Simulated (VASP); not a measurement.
# Structure of MnSi

MnSi, orthorhombic, space group P2₁2₁2₁ (No. 19), with a = 4.492 Å, b = 4.493 Å and c = 4.511 Å. This is the relaxed structure, by PBE in VASP.

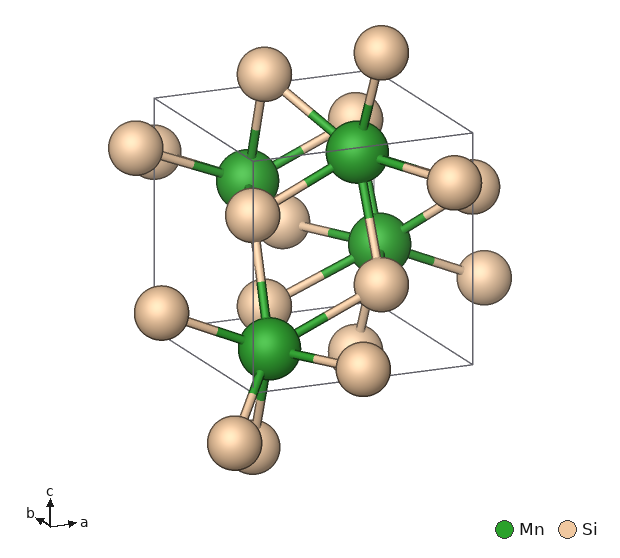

The frame is the conventional cell. Atoms beyond the cell are drawn where they complete the neighbours of those inside.

Around each Mn lie seven Si, four at 2.27–2.37 Å and three at 2.51 Å. Each Si is bound to seven Mn. The bonds link all atoms into one three-dimensional net.

The conventional cell holds 4 formula units in 91.0 Å³, which makes a density of 6.06 g/cm³.

Measured cost: 89 s on 8 MPI ranks of Intel Xeon 6975P-C (Granite Rapids), shared host (VASP, cell relaxation, PBE, spin-polarised, MnSi, 8 atoms, k-mesh 6×6×6, cutoff 450 eV).
